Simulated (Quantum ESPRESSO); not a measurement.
# Which phonons couple to the electrons of Ta

Ta in the cubic space group Im3̄m; a = 3.317 Å. Computed with PBE in Quantum ESPRESSO: phonons by linear response on 4 × 4 × 4 wavevectors and couplings interpolated to a 32 × 32 × 32 mesh.

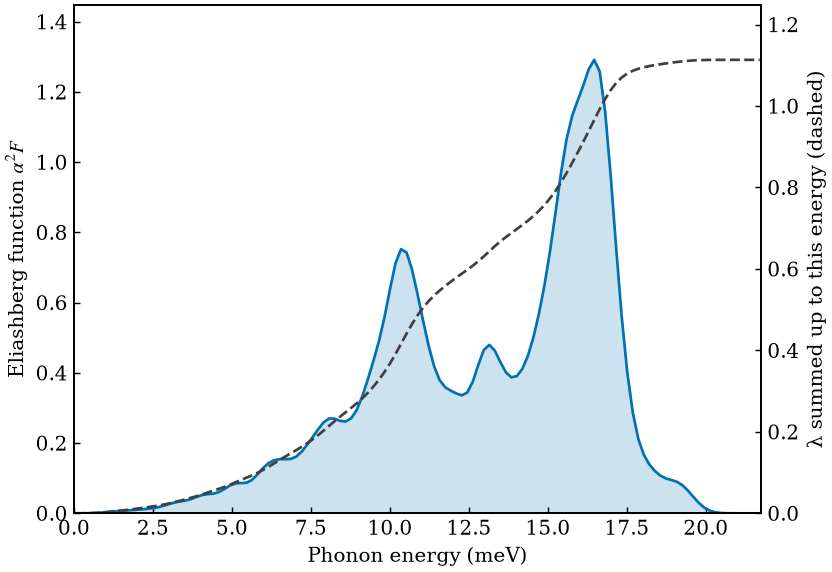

α²F counts the phonons at each energy, weighted by how strongly they scatter electrons at the Fermi level; λ is twice the integral of α²F(ω)/ω. The dashed line ends at λ = 1.11. Half of it comes from phonons under 11.7 meV, although α²F peaks at 16.5 meV: each phonon counts with one over its energy. The logarithmic mean of the phonon energies, weighted by the coupling, is 10.9 meV. With μ* = 0.1 for the Coulomb repulsion the Allen–Dynes formula turns these numbers into a superconducting transition near 11 K, an estimate that depends strongly on λ and μ*. The measured transition lies at 4.47 K. The density of states at the Fermi level is 0.65 per eV, spin and cell.

Spin–orbit coupling is left out; with Ta in the crystal it can change these values noticeably.

Measured cost of this study's runs, whether or not they are used above (PBE, Ta, 1 atom, cutoff 789.1 eV), all on 8 MPI ranks of Arm Neoverse N1, shared host:

| program | run | k-mesh | q-mesh | fine q-mesh | dense mesh | wall time |
| --- | --- | --- | --- | --- | --- | --- |
| Quantum ESPRESSO's pw.x | SCF | 12×12×12 | – | – | – | 3.8 s |
| Quantum ESPRESSO's ph.x | phonons by linear response | 12×12×12 | 4×4×4 | – | – | 14 min |
| Quantum ESPRESSO's epw.x | Eliashberg function and coupling | 8×8×8 | 4×4×4 | 16×16×16 | 32×32×32 | 17 min |

Each time is that of one step. Some steps read the files of earlier runs, which need not all be listed here.

[This study's Quantum ESPRESSO runs used version 7.5.]
